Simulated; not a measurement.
**Elastic-constant calculation, with input and output: TiO2 (part 1 of 2)**

- system: TiO2 (6 atoms in the cell)
- method: DFT, r2SCAN, plane waves, PAW, no spin polarisation

The structure derives from an entry of the Crystallography Open Database. Figures and captions count atoms from 1; the log counts them from 0 in places.

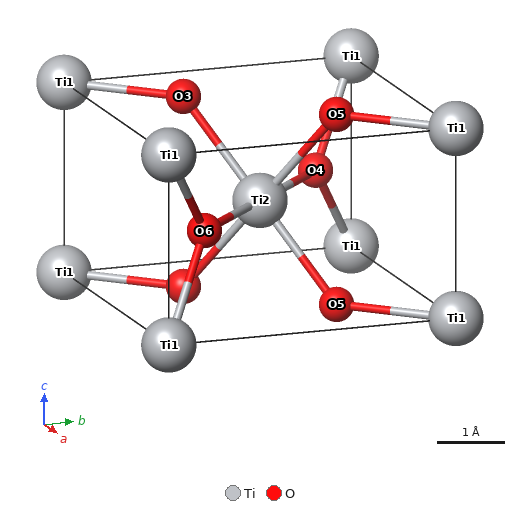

Fig. 1: The structure as given in the input (ball-and-stick view of the cell of the calculation, seen slightly off an axis; atoms are numbered from 1 in the order of the input). An atom can appear more than once, as a periodic image.

**Input**
```yaml
crystal:
  lattice:
    - [4.59694320641, 0.0, 0.0]
    - [0.0, 4.59694320641, 0.0]
    - [0.0, 0.0, 2.95354104366]
  atoms:
    - { symbol: Ti, position: [0.0, 0.0, 0.0] }
    - { symbol: Ti, position: [0.5, 0.5, 0.5] }
    - { symbol: O, position: [0.304631324019, 0.304631324019, 0.0] }
    - { symbol: O, position: [0.195368675981, 0.804631324019, 0.5] }
    - { symbol: O, position: [0.695368675981, 0.695368675981, 0.0] }
    - { symbol: O, position: [0.804631324019, 0.195368675981, 0.5] }
kpoints:
  mp_grid: { grid: [6, 6, 8] }
scf:
  occupations: { method: fixed }
  mixing: { algorithm: msr1, beta: 0.05, ndim: 8 }
hamiltonian:
  xc: r2scan
  pseudopotentials: { kind: paw }
elastic:
  mode: clamped_ion
  stencil: two_point
  amplitude: 0.008
basis:
  ecutwfc: "700 eV"
```

Machine: 2 threads of Intel Xeon @ 2.50GHz (Skylake/Cascade Lake), 16 GiB of memory available, shared host.

Launch command:
```bash
dft run input.yaml --threads 2 --pin off --max-ram 6144MiB --backend cpu --events-out ev --progress --plain --runs-dir out
```

**The program's output**
```
Engine: dft, x86_64-unknown-linux-gnu
Pseudopotentials: kind: paw
Pseudopotential: Ti, paw, valence charge 12, recommended cutoff 500 eV (meta_gga), Ti.paw
Pseudopotential: O, paw, valence charge 6, recommended cutoff 500 eV (meta_gga), O.paw
Functional definition: r2SCAN
  parameter k0 = 0.174
  parameter k1 = 0.065
  parameter a1 = 4.9479
  exchange = r2scan_x(k0 = k0, k1 = k1, a1 = a1)
  correlation = r2scan_c
Crystal: 6 atoms, lattice volume = 62.414 Å³
Basis set: ecut = 700 eV, 2613 PW (Γ), exchange–correlation on 160×160×108 points (64 copies of the dense FFT grid, shifted against one another)
Bands: 30, of which v1, the nominal top of the filled ones, is band 24 counted from 1 (23 counted from 0)
Symmetry: 16 space group operations
Space group: P42/mnm (ITA 136), of the structure as read, at distance tolerance 4.0e-5 Å
k-points: 50 of 288
Non-local potential: Ti, projectors of the file, l = 0: 3, l = 1: 2, l = 2: 3, l = 3: 1
Non-local potential: O, projectors of the file, l = 0: 2, l = 1: 2, l = 2: 1
PAW form: soft (Blöchl's): semilocal exchange-correlation on the pseudo side does not see the compensation charge
PAW frozen core: Ti, regenerated for the run's functional (the file was generated under x = pbe(κ = 0.804, μ = 0.2195149727645171), c = pbe(β = 0.06672455060314922))
PAW frozen core: O, regenerated for the run's functional (the file was generated under x = pbe(κ = 0.804, μ = 0.2195149727645171), c = pbe(β = 0.06672455060314922))
PAW one-centre angular grid: Ti, 590 points (default); XC on 160 Gauss nodes
PAW one-centre angular grid: O, 302 points (default); XC on 160 Gauss nodes
Initial density: superposition of atomic densities (neutral atoms: chi_scale 0, normalization atom), corrected by the library's trained network
Initial wavefunctions: pseudopotential atomic-orbital guess
Functional: x = r2scan, c = r2scan; τ floored in thin density (d = 2e-4 eV/Å³)
SCF iter   1: F=—  HF=-7292.582902 eV  |F-HF|=—  |Δ(HF+E_count)|=         —  Δρ=2.76e-2  dr2=5.51e-1  dr2_τ=3.76e-1  ethr=1.77e-3  ⟨swp⟩=4.0  Hψ=5621  notcnv=0  defer=116
preconditioner: auto → Resta (q_TF=auto, 2.611 Å⁻¹)  ε∞=7.3  [insulator: Δε(μ)=2.736 eV  Ē_g=10.563 eV  n_scr=18 (ndim 8)  ℏωp=26.6 eV  f_vac=0.019  ε∞_Penn≈7.3]
SCF iter   2: F=—  HF=-7292.696973 eV  |F-HF|=—  |Δ(HF+E_count)|=   1.14e-1  Δρ=2.55e-2  dr2=4.75e-1  dr2_τ=4.42e-3  ethr=1.15e-3  ⟨swp⟩=2.0  Hψ=2008  notcnv=0  defer=192
SCF iter   3: F=—  HF=-7292.621311 eV  |F-HF|=—  |Δ(HF+E_count)|=   7.57e-2  Δρ=1.81e-2  dr2=1.84e-1  dr2_τ=1.42e-2  ethr=9.90e-4  ⟨swp⟩=2.8  Hψ=2628  notcnv=0  defer=91
SCF iter   4: F=—  HF=-7292.600069 eV  |F-HF|=—  |Δ(HF+E_count)|=   2.12e-2  Δρ=5.17e-3  dr2=1.04e-2  dr2_τ=6.79e-4  ethr=3.84e-4  ⟨swp⟩=2.0  Hψ=2116  notcnv=0  defer=176
SCF iter   5: F=—  HF=-7292.598716 eV  |F-HF|=—  |Δ(HF+E_count)|=   1.35e-3  Δρ=1.46e-3  dr2=9.29e-4  dr2_τ=7.59e-5  ethr=2.18e-5  ⟨swp⟩=2.2  Hψ=2231  notcnv=0  defer=199
SCF iter   6: F=—  HF=-7292.598633 eV  |F-HF|=—  |Δ(HF+E_count)|=   8.29e-5  Δρ=1.86e-4  dr2=1.74e-5  dr2_τ=9.10e-7  ethr=1.94e-6  ⟨swp⟩=2.0  Hψ=2145  notcnv=0  defer=200
SCF iter   7: F=—  HF=-7292.598641 eV  |F-HF|=—  |Δ(HF+E_count)|=   8.57e-6  Δρ=3.64e-5  dr2=1.34e-6  dr2_τ=5.62e-8  ethr=3.63e-8  ⟨swp⟩=2.5  Hψ=2660  notcnv=0  defer=81
SCF iter   8: F=—  HF=-7292.598640 eV  |F-HF|=—  |Δ(HF+E_count)|=   9.59e-7  Δρ=7.27e-6  dr2=3.81e-8  dr2_τ=2.29e-9  ethr=2.79e-9  ⟨swp⟩=2.2  Hψ=2033  notcnv=0  defer=77
SCF iter   9: F=—  HF=-7292.598640 eV  |F-HF|=—  |Δ(HF+E_count)|=   3.80e-9  Δρ=1.43e-6  dr2=1.44e-9  dr2_τ=3.60e-11  ethr=7.94e-11  ⟨swp⟩=2.1  Hψ=2067  notcnv=0  defer=77
SCF iter  10: F=—  HF=-7292.598640 eV  |F-HF|=—  |Δ(HF+E_count)|=  1.06e-10  Δρ=1.68e-7  dr2=1.64e-11  dr2_τ=1.35e-12  ethr=2.99e-12  ⟨swp⟩=2.4  Hψ=2458  notcnv=0  defer=77
SCF iter  11: F=—  HF=-7292.598640 eV  |F-HF|=—  |Δ(HF+E_count)|=  8.19e-12  Δρ=6.45e-8  dr2=2.61e-12  dr2_τ=1.94e-13  ethr=3.43e-14 (applied; sched 1.00e-12)  ⟨swp⟩=2.1  Hψ=2210  notcnv=0  defer=77
SCF iter  12: F=-7292.598640 eV  HF=-7292.598640 eV  |F-HF|=2.73e-12  |Δ(HF+E_count)|=  9.09e-13  Δρ=9.87e-9  dr2=4.53e-14  dr2_τ=7.93e-15  ethr=1.00e-12  ⟨swp⟩=8.2  Hψ=6978  notcnv=0
SCF 1 converged in 12 iterations: F = -7292.598640 eV  dr2 = 4.53e-14
  greatest PAW one-centre occupation: 1.000 electrons in one spin orbital (limit 2), on the Ti atom at site 0 (counted from 0), in its partial waves of l = 0
Initial density: handed on by an earlier stage of this run
Initial wavefunctions: those handed on with the density
iter 1 solved again at ethr=1.00e-12 eV; its pass at ethr=3.10e-3 eV (dr2=4.75e-14 eV) is discarded
SCF iter   1: F=—  HF=-7292.598640 eV  |F-HF|=—  |Δ(HF+E_count)|=         —  Δρ=9.67e-9  dr2=4.28e-14  dr2_τ=7.67e-15  ethr=1.00e-12  ⟨swp⟩=1.8  Hψ=5763  notcnv=0
preconditioner: auto → Resta (q_TF=auto, 2.611 Å⁻¹)  ε∞=7.9  [insulator: Δε(μ)=2.220 eV  Ē_g=10.102 eV  n_scr=18 (ndim 8)  ℏωp=26.6 eV  f_vac=0.020  ε∞_Penn≈7.9]
SCF iter   2: F=-7292.598640 eV  HF=-7292.598640 eV  |F-HF|=0.00e0  |Δ(HF+E_count)|=    0.00e0  Δρ=8.86e-9  dr2=3.58e-14  dr2_τ=2.01e-15  ethr=1.00e-12  ⟨swp⟩=5.8  Hψ=5388  notcnv=0
SCF 2 converged in 2 iterations: F = -7292.598640 eV  dr2 = 3.58e-14
Crystal: 6 atoms, lattice volume = 61.915 Å³
Basis set: ecut = 700 eV, 2609 PW (Γ), exchange–correlation on 160×160×108 points (64 copies of the dense FFT grid, shifted against one another)
Symmetry: 8 space group operations
k-points: 80 of 288
iter 1 solved again at ethr=2.57e-6 eV; its pass at ethr=3.10e-3 eV (dr2=1.23e-3 eV) is discarded
SCF iter   1: F=—  HF=-7292.591826 eV  |F-HF|=—  |Δ(HF+E_count)|=         —  Δρ=1.61e-3  dr2=1.35e-3  dr2_τ=4.12e-3  ethr=2.57e-6  ⟨swp⟩=2.4  Hψ=11143  notcnv=0  defer=308
preconditioner: auto → Resta (q_TF=auto, 2.615 Å⁻¹)  ε∞=7.9  [insulator: Δε(μ)=2.248 eV  Ē_g=10.166 eV  n_scr=18 (ndim 8)  ℏωp=26.7 eV  f_vac=0.016  ε∞_Penn≈7.9]
SCF iter   2: F=—  HF=-7292.594774 eV  |F-HF|=—  |Δ(HF+E_count)|=   2.95e-3  Δρ=1.59e-3  dr2=1.39e-3  dr2_τ=4.03e-5  ethr=2.57e-6  ⟨swp⟩=2.0  Hψ=3944  notcnv=0  defer=320
SCF iter   3: F=—  HF=-7292.594537 eV  |F-HF|=—  |Δ(HF+E_count)|=   2.37e-4  Δρ=5.97e-4  dr2=1.86e-4  dr2_τ=4.49e-5  ethr=2.57e-6  ⟨swp⟩=2.0  Hψ=3415  notcnv=0  defer=304
SCF iter   4: F=—  HF=-7292.594547 eV  |F-HF|=—  |Δ(HF+E_count)|=   1.02e-5  Δρ=3.07e-4  dr2=5.42e-5  dr2_τ=4.84e-6  ethr=3.88e-7  ⟨swp⟩=2.7  Hψ=3896  notcnv=0  defer=320
SCF iter   5: F=—  HF=-7292.594552 eV  |F-HF|=—  |Δ(HF+E_count)|=   4.87e-6  Δρ=2.18e-4  dr2=2.96e-5  dr2_τ=1.72e-6  ethr=1.13e-7  ⟨swp⟩=2.4  Hψ=3617  notcnv=0  defer=148
SCF iter   6: F=—  HF=-7292.594553 eV  |F-HF|=—  |Δ(HF+E_count)|=   8.29e-7  Δρ=1.97e-4  dr2=2.30e-5  dr2_τ=1.33e-6  ethr=6.16e-8  ⟨swp⟩=1.0  Hψ=2274  notcnv=0  defer=138
SCF iter   7: F=—  HF=-7292.594553 eV  |F-HF|=—  |Δ(HF+E_count)|=   1.17e-7  Δρ=1.31e-4  dr2=1.06e-5  dr2_τ=5.66e-7  ethr=4.80e-8  ⟨swp⟩=1.0  Hψ=2274  notcnv=0  defer=138
SCF iter   8: F=—  HF=-7292.594553 eV  |F-HF|=—  |Δ(HF+E_count)|=   3.94e-7  Δρ=9.38e-6  dr2=5.06e-8  dr2_τ=4.54e-9  ethr=2.22e-8  ⟨swp⟩=2.1  Hψ=3325  notcnv=0  defer=138
SCF iter   9: F=—  HF=-7292.594553 eV  |F-HF|=—  |Δ(HF+E_count)|=   2.43e-7  Δρ=2.44e-6  dr2=2.82e-9  dr2_τ=2.23e-10  ethr=1.05e-10  ⟨swp⟩=2.5  Hψ=4034  notcnv=0  defer=138
SCF iter  10: F=—  HF=-7292.594553 eV  |F-HF|=—  |Δ(HF+E_count)|=   1.15e-9  Δρ=5.02e-7  dr2=1.54e-10  dr2_τ=1.72e-11  ethr=5.88e-12  ⟨swp⟩=2.2  Hψ=4237  notcnv=0  defer=138
SCF iter  11: F=—  HF=-7292.594553 eV  |F-HF|=—  |Δ(HF+E_count)|=  3.64e-12  Δρ=1.16e-7  dr2=6.59e-12  dr2_τ=4.12e-13  ethr=3.20e-13 (applied; sched 1.00e-12)  ⟨swp⟩=2.8  Hψ=4555  notcnv=0  defer=138
SCF iter  12: F=—  HF=-7292.594553 eV  |F-HF|=—  |Δ(HF+E_count)|=  3.64e-12  Δρ=5.81e-8  dr2=2.04e-12  dr2_τ=1.98e-13  ethr=1.37e-14 (applied; sched 1.00e-12)  ⟨swp⟩=2.1  Hψ=3666  notcnv=0  defer=138
SCF iter  13: F=-7292.594553 eV  HF=-7292.594553 eV  |F-HF|=1.82e-12  |Δ(HF+E_count)|=  1.82e-12  Δρ=1.00e-8  dr2=6.53e-14  dr2_τ=2.15e-15  ethr=1.00e-12  ⟨swp⟩=4.2  Hψ=9509  notcnv=0
SCF 3 converged in 13 iterations: F = -7292.594553 eV  dr2 = 6.53e-14
  greatest PAW one-centre occupation: 1.000 electrons in one spin orbital (limit 2), on the Ti atom at site 1 (counted from 0), in its partial waves of l = 0
Crystal: 6 atoms, lattice volume = 62.913 Å³
Basis set: ecut = 700 eV, 2637 PW (Γ), exchange–correlation on 160×160×108 points (64 copies of the dense FFT grid, shifted against one another)
iter 1 solved again at ethr=9.60e-10 eV; its pass at ethr=3.10e-3 eV (dr2=4.61e-7 eV) is discarded
SCF iter   1: F=—  HF=-7292.594510 eV  |F-HF|=—  |Δ(HF+E_count)|=         —  Δρ=9.07e-5  dr2=4.81e-7  dr2_τ=1.35e-6  ethr=9.60e-10  ⟨swp⟩=2.8  Hψ=10219  notcnv=0  defer=130
preconditioner: auto → Resta (q_TF=auto, 2.608 Å⁻¹)  ε∞=7.9  [insulator: Δε(μ)=2.205 eV  Ē_g=10.055 eV  n_scr=18 (ndim 8)  ℏωp=26.5 eV  f_vac=0.022  ε∞_Penn≈7.9]
SCF iter   2: F=—  HF=-7292.594525 eV  |F-HF|=—  |Δ(HF+E_count)|=   1.56e-5  Δρ=8.71e-5  dr2=4.85e-7  dr2_τ=3.05e-6  ethr=9.60e-10  ⟨swp⟩=2.0  Hψ=3920  notcnv=0  defer=130
SCF iter   3: F=—  HF=-7292.594535 eV  |F-HF|=—  |Δ(HF+E_count)|=   9.99e-6  Δρ=4.17e-5  dr2=1.21e-7  dr2_τ=7.11e-7  ethr=9.60e-10  ⟨swp⟩=2.1  Hψ=3353  notcnv=0  defer=130
SCF iter   4: F=—  HF=-7292.594538 eV  |F-HF|=—  |Δ(HF+E_count)|=   2.91e-6  Δρ=6.03e-6  dr2=1.65e-8  dr2_τ=4.90e-9  ethr=2.52e-10  ⟨swp⟩=2.0  Hψ=3734  notcnv=0  defer=130
SCF iter   5: F=—  HF=-7292.594538 eV  |F-HF|=—  |Δ(HF+E_count)|=   1.65e-8  Δρ=4.22e-6  dr2=8.83e-9  dr2_τ=7.84e-10  ethr=3.43e-11  ⟨swp⟩=2.6  Hψ=3804  notcnv=0  defer=130
SCF iter   6: F=—  HF=-7292.594538 eV  |F-HF|=—  |Δ(HF+E_count)|=   1.35e-9  Δρ=3.64e-6  dr2=7.23e-9  dr2_τ=5.46e-10  ethr=1.84e-11  ⟨swp⟩=1.0  Hψ=2272  notcnv=0  defer=130
SCF iter   7: F=—  HF=-7292.594538 eV  |F-HF|=—  |Δ(HF+E_count)|=  8.73e-11  Δρ=3.31e-6  dr2=5.83e-9  dr2_τ=4.56e-10  ethr=1.51e-11  ⟨swp⟩=1.0  Hψ=2272  notcnv=0  defer=130
SCF iter   8: F=—  HF=-7292.594538 eV  |F-HF|=—  |Δ(HF+E_count)|=  1.69e-10  Δρ=2.58e-6  dr2=3.47e-9  dr2_τ=2.73e-10  ethr=1.22e-11  ⟨swp⟩=1.0  Hψ=2273  notcnv=0  defer=130
SCF iter   9: F=—  HF=-7292.594538 eV  |F-HF|=—  |Δ(HF+E_count)|=  3.91e-10  Δρ=3.37e-7  dr2=5.74e-11  dr2_τ=6.25e-12  ethr=7.23e-12  ⟨swp⟩=2.0  Hψ=3250  notcnv=0  defer=130
SCF iter  10: F=—  HF=-7292.594538 eV  |F-HF|=—  |Δ(HF+E_count)|=  3.00e-11  Δρ=5.70e-8  dr2=1.04e-12  dr2_τ=6.52e-13  ethr=1.20e-13 (applied; sched 1.00e-12)  ⟨swp⟩=2.3  Hψ=3939  notcnv=0  defer=130
SCF iter  11: F=-7292.594538 eV  HF=-7292.594538 eV  |F-HF|=3.64e-12  |Δ(HF+E_count)|=  4.55e-12  Δρ=9.87e-9  dr2=3.28e-14  dr2_τ=7.49e-15  ethr=1.00e-12  ⟨swp⟩=4.3  Hψ=10273  notcnv=0
SCF 4 converged in 11 iterations: F = -7292.594538 eV  dr2 = 3.28e-14
Basis set: ecut = 700 eV, 2581 PW (Γ), exchange–correlation on 160×160×108 points (64 copies of the dense FFT grid, shifted against one another)
iter 1 solved again at ethr=2.92e-6 eV; its pass at ethr=3.10e-3 eV (dr2=1.40e-3 eV) is discarded
SCF iter   1: F=—  HF=-7292.589262 eV  |F-HF|=—  |Δ(HF+E_count)|=         —  Δρ=1.63e-3  dr2=1.54e-3  dr2_τ=4.80e-3  ethr=2.92e-6  ⟨swp⟩=2.7  Hψ=6996  notcnv=0  defer=176
preconditioner: auto → Resta (q_TF=auto, 2.615 Å⁻¹)  ε∞=7.9  [insulator: Δε(μ)=2.254 eV  Ē_g=10.181 eV  n_scr=18 (ndim 8)  ℏωp=26.7 eV  f_vac=0.019  ε∞_Penn≈7.9]
SCF iter   2: F=—  HF=-7292.592338 eV  |F-HF|=—  |Δ(HF+E_count)|=   3.08e-3  Δρ=1.65e-3  dr2=1.49e-3  dr2_τ=3.55e-5  ethr=2.92e-6  ⟨swp⟩=2.0  Hψ=2554  notcnv=0  defer=200
SCF iter   3: F=—  HF=-7292.591996 eV  |F-HF|=—  |Δ(HF+E_count)|=   3.41e-4  Δρ=8.53e-4  dr2=5.79e-4  dr2_τ=5.44e-5  ethr=2.92e-6  ⟨swp⟩=2.0  Hψ=2322  notcnv=0  defer=200
SCF iter   4: F=—  HF=-7292.591872 eV  |F-HF|=—  |Δ(HF+E_count)|=   1.25e-4  Δρ=9.26e-4  dr2=5.12e-4  dr2_τ=3.80e-5  ethr=1.21e-6  ⟨swp⟩=2.4  Hψ=2305  notcnv=0  defer=200
SCF iter   5: F=—  HF=-7292.591864 eV  |F-HF|=—  |Δ(HF+E_count)|=   7.13e-6  Δρ=7.60e-4  dr2=3.09e-4  dr2_τ=1.94e-5  ethr=1.07e-6  ⟨swp⟩=1.0  Hψ=1422  notcnv=0  defer=108
SCF iter   6: F=—  HF=-7292.591870 eV  |F-HF|=—  |Δ(HF+E_count)|=   5.38e-6  Δρ=5.48e-4  dr2=1.58e-4  dr2_τ=9.87e-6  ethr=6.45e-7  ⟨swp⟩=1.0  Hψ=1422  notcnv=0  defer=99
SCF iter   7: F=—  HF=-7292.591880 eV  |F-HF|=—  |Δ(HF+E_count)|=   1.02e-5  Δρ=2.02e-4  dr2=2.14e-5  dr2_τ=1.35e-6  ethr=3.29e-7  ⟨swp⟩=2.6  Hψ=2007  notcnv=0  defer=99
SCF iter   8: F=—  HF=-7292.591882 eV  |F-HF|=—  |Δ(HF+E_count)|=   2.10e-6  Δρ=2.49e-5  dr2=3.36e-7  dr2_τ=1.90e-8  ethr=4.45e-8  ⟨swp⟩=2.7  Hψ=2654  notcnv=0  defer=95
SCF iter   9: F=—  HF=-7292.591882 eV  |F-HF|=—  |Δ(HF+E_count)|=   4.58e-7  Δρ=3.36e-6  dr2=7.56e-9  dr2_τ=4.62e-10  ethr=6.99e-10  ⟨swp⟩=2.5  Hψ=2624  notcnv=0  defer=96
SCF iter  10: F=—  HF=-7292.591882 eV  |F-HF|=—  |Δ(HF+E_count)|=  8.26e-10  Δρ=4.52e-7  dr2=8.44e-11  dr2_τ=9.41e-12  ethr=1.58e-11  ⟨swp⟩=2.5  Hψ=2451  notcnv=0  defer=96
SCF iter  11: F=—  HF=-7292.591882 eV  |F-HF|=—  |Δ(HF+E_count)|=  4.55e-11  Δρ=1.06e-7  dr2=6.13e-12  dr2_τ=5.03e-13  ethr=1.76e-13 (applied; sched 1.00e-12)  ⟨swp⟩=2.3  Hψ=2413  notcnv=0  defer=96
SCF iter  12: F=—  HF=-7292.591882 eV  |F-HF|=—  |Δ(HF+E_count)|=  1.82e-12  Δρ=3.98e-8  dr2=9.26e-13  dr2_τ=9.49e-14  ethr=1.28e-14 (applied; sched 1.00e-12)  ⟨swp⟩=2.8  Hψ=2813  notcnv=0  defer=96
SCF iter  13: F=-7292.591882 eV  HF=-7292.591882 eV  |F-HF|=3.64e-12  |Δ(HF+E_count)|=    0.00e0  Δρ=8.71e-9  dr2=4.68e-14  dr2_τ=1.14e-15  ethr=1.00e-12  ⟨swp⟩=3.9  Hψ=5832  notcnv=0
SCF 5 converged in 13 iterations: F = -7292.591882 eV  dr2 = 4.68e-14
iter 1 solved again at ethr=5.92e-9 eV; its pass at ethr=3.10e-3 eV (dr2=2.84e-6 eV) is discarded
SCF iter   1: F=—  HF=-7292.592127 eV  |F-HF|=—  |Δ(HF+E_count)|=         —  Δρ=9.72e-5  dr2=2.73e-6  dr2_τ=2.04e-6  ethr=5.92e-9  ⟨swp⟩=2.0  Hψ=6106  notcnv=0  defer=85
preconditioner: auto → Resta (q_TF=auto, 2.608 Å⁻¹)  ε∞=8.0  [insulator: Δε(μ)=2.186 eV  Ē_g=10.030 eV  n_scr=18 (ndim 8)  ℏωp=26.5 eV  f_vac=0.019  ε∞_Penn≈8.0]
SCF iter   2: F=—  HF=-7292.592138 eV  |F-HF|=—  |Δ(HF+E_count)|=   1.09e-5  Δρ=9.15e-5  dr2=2.07e-6  dr2_τ=2.21e-6  ethr=5.68e-9  ⟨swp⟩=2.5  Hψ=2430  notcnv=0  defer=85
SCF iter   3: F=—  HF=-7292.592142 eV  |F-HF|=—  |Δ(HF+E_count)|=   3.51e-6  Δρ=5.28e-5  dr2=7.52e-7  dr2_τ=8.82e-7  ethr=4.31e-9  ⟨swp⟩=2.1  Hψ=2024  notcnv=0  defer=85
SCF iter   4: F=—  HF=-7292.592143 eV  |F-HF|=—  |Δ(HF+E_count)|=   1.86e-6  Δρ=1.50e-5  dr2=9.43e-8  dr2_τ=2.72e-8  ethr=1.57e-9  ⟨swp⟩=3.0  Hψ=2789  notcnv=0  defer=87
SCF iter   5: F=—  HF=-7292.592143 eV  |F-HF|=—  |Δ(HF+E_count)|=   5.15e-8  Δρ=3.52e-6  dr2=1.08e-8  dr2_τ=2.42e-9  ethr=1.97e-10  ⟨swp⟩=2.0  Hψ=2486  notcnv=0  defer=86
SCF iter   6: F=—  HF=-7292.592143 eV  |F-HF|=—  |Δ(HF+E_count)|=  5.96e-10  Δρ=1.96e-6  dr2=1.36e-9  dr2_τ=5.98e-10  ethr=2.26e-11  ⟨swp⟩=3.0  Hψ=2834  notcnv=0  defer=86
SCF iter   7: F=—  HF=-7292.592144 eV  |F-HF|=—  |Δ(HF+E_count)|=   1.58e-9  Δρ=3.49e-7  dr2=7.60e-11  dr2_τ=7.89e-12  ethr=2.83e-12  ⟨swp⟩=2.1  Hψ=2235  notcnv=0  defer=86
SCF iter   8: F=—  HF=-7292.592144 eV  |F-HF|=—  |Δ(HF+E_count)|=  2.91e-11  Δρ=1.56e-7  dr2=1.12e-11  dr2_τ=9.00e-13  ethr=1.58e-13 (applied; sched 1.00e-12)  ⟨swp⟩=2.4  Hψ=2198  notcnv=0  defer=86
SCF iter   9: F=—  HF=-7292.592144 eV  |F-HF|=—  |Δ(HF+E_count)|=  9.09e-13  Δρ=8.13e-8  dr2=2.91e-12  dr2_τ=2.33e-13  ethr=2.33e-14 (applied; sched 1.00e-12)  ⟨swp⟩=2.6  Hψ=2188  notcnv=0  defer=86
SCF iter  10: F=-7292.592144 eV  HF=-7292.592144 eV  |F-HF|=2.73e-12  |Δ(HF+E_count)|=  9.09e-13  Δρ=8.57e-9  dr2=2.77e-14  dr2_τ=3.27e-15  ethr=1.00e-12  ⟨swp⟩=4.5  Hψ=6519  notcnv=0
SCF 6 converged in 10 iterations: F = -7292.592144 eV  dr2 = 2.77e-14
Crystal: 6 atoms, lattice volume = 62.413 Å³
Basis set: ecut = 700 eV, 2617 PW (Γ), exchange–correlation on 160×160×108 points (64 copies of the dense FFT grid, shifted against one another)
Symmetry: 4 space group operations
k-points: 104 of 288
iter 1 solved again at ethr=5.58e-7 eV; its pass at ethr=3.10e-3 eV (dr2=2.68e-4 eV) is discarded
```

The run behind this (6 atoms in its input) needed 2.6 min (wall time) on 2 threads of Intel Xeon Platinum 8259CL (Skylake/Cascade Lake). The machine was shared, so the time is rough. The program was a development build.
